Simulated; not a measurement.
# CuAu: reflectivity from infrared to ultraviolet

CuAu in the tetragonal space group P4/mmm; a = 2.811 Å and c = 3.685 Å. The response was computed with LDA, from independent transitions between the bands, on a mesh of 14 × 14 × 12 k-points. The carriers enter as a Drude term with a damping of 0.05 eV, which is set by hand. The field points along the optic axis.

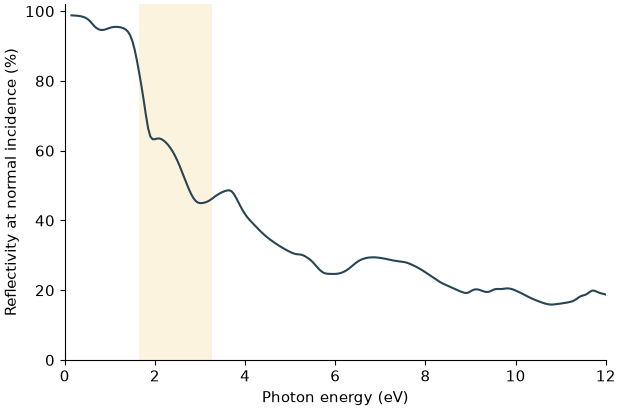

At 0.5 eV the metal reflects 98 % of the light. Within the visible range (shaded) the value runs between 45 and 82 %. Reflectivity falls under one half at 2.8 eV. The carriers alone would have a plasma energy of 8.3 eV; transitions between bands shape the curve as well. The steepest fall, near 1.8 eV, comes with transitions from the filled d bands. LDA puts these too close to the Fermi level, so a measured curve falls at a higher energy.

Local fields are left out. Spin–orbit coupling, sizeable for Au, isn't included.

Measured cost: 81 s on 4 threads of Intel Xeon at 2.70GHz, shared host (SCF and optical response, LDA, CuAu, 2 atoms, k-mesh 11×11×9, cutoff 420 eV, dense mesh 14×14×12).
